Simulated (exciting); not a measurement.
Ir

Input file:

```
<input>
  <title>Ir</title>
  <structure speciespath="./" tshift="false">
    <crystal scale="1">
      <basevect>0.000000000000 3.619959364333 3.619959364333</basevect>
      <basevect>3.619959364333 0.000000000000 3.619959364333</basevect>
      <basevect>3.619959364333 3.619959364333 0.000000000000</basevect>
    </crystal>
    <species speciesfile="Ir.xml" rmt="2.3">
      <atom coord="0.000000000000 0.000000000000 0.000000000000"/>
    </species>
  </structure>
  <groundstate do="fromscratch" ngridk="12 12 12" rgkmax="9" gmaxvr="14" lmaxapw="10" lmaxmat="10" lmaxvr="8" xctype="GGA_PBE" stype="Gaussian" swidth="0.00044099" nempty="12" ValenceRelativity="iora*" epsengy="1e-05" epspot="1e-05" maxscl="60" tforce="true" outputlevel="normal"/>
  <properties>
    <chargedensityplot>
      <plot3d>
        <box grid="14 14 14">
          <origin coord="0 0 0"/>
          <point coord="1 0 0"/>
          <point coord="0 1 0"/>
          <point coord="0 0 1"/>
        </box>
      </plot3d>
    </chargedensityplot>
    <elfplot>
      <plot3d>
        <box grid="14 14 14">
          <origin coord="0 0 0"/>
          <point coord="1 0 0"/>
          <point coord="0 1 0"/>
          <point coord="0 0 1"/>
        </box>
      </plot3d>
    </elfplot>
    <exccplot>
      <plot3d>
        <box grid="14 14 14">
          <origin coord="0 0 0"/>
          <point coord="1 0 0"/>
          <point coord="0 1 0"/>
          <point coord="0 0 1"/>
        </box>
      </plot3d>
    </exccplot>
  </properties>
</input>
```

Launched as:

```sh
OMP_NUM_THREADS=1 exciting_smp
```

Below, planes, directions and counts refer to the conventional cell (a = 3.83 Å, b = 3.83 Å, c = 3.83 Å, α = 90.00°, β = 90.00°, γ = 90.00°).

Space group Fm-3m.

Theory: Kohn-Sham DFT of a periodic cell, PBE, all-electron LAPW+lo, shipped species files in exciting.

What will maps of the electron density and electron localisation function show?

Ir–Ir (2.71 Å): ρ at the midpoint is about 0.46 e/Å³; the ELF is about 0.35 at the midpoint.

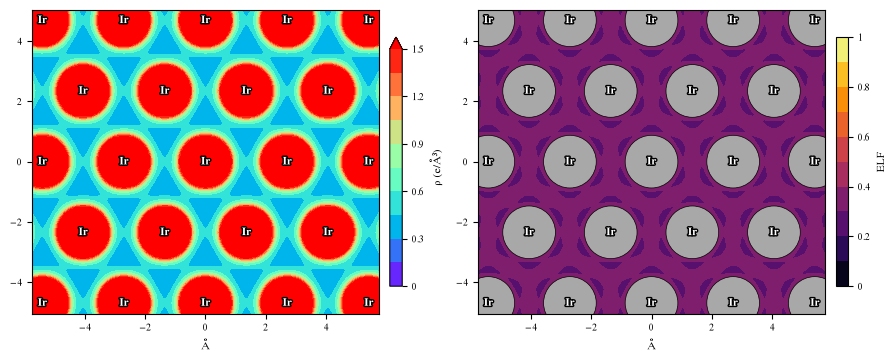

Computed electron density and electron localisation function on the (111) plane of the conventional cell, in this order. Grey discs cover the atomic cores in the ELF map. 

The calculation treats all electrons.

Run time: the PBE single point behind this needed 49 s of wall time on one thread of Arm Neoverse V2. The host was shared with other jobs.
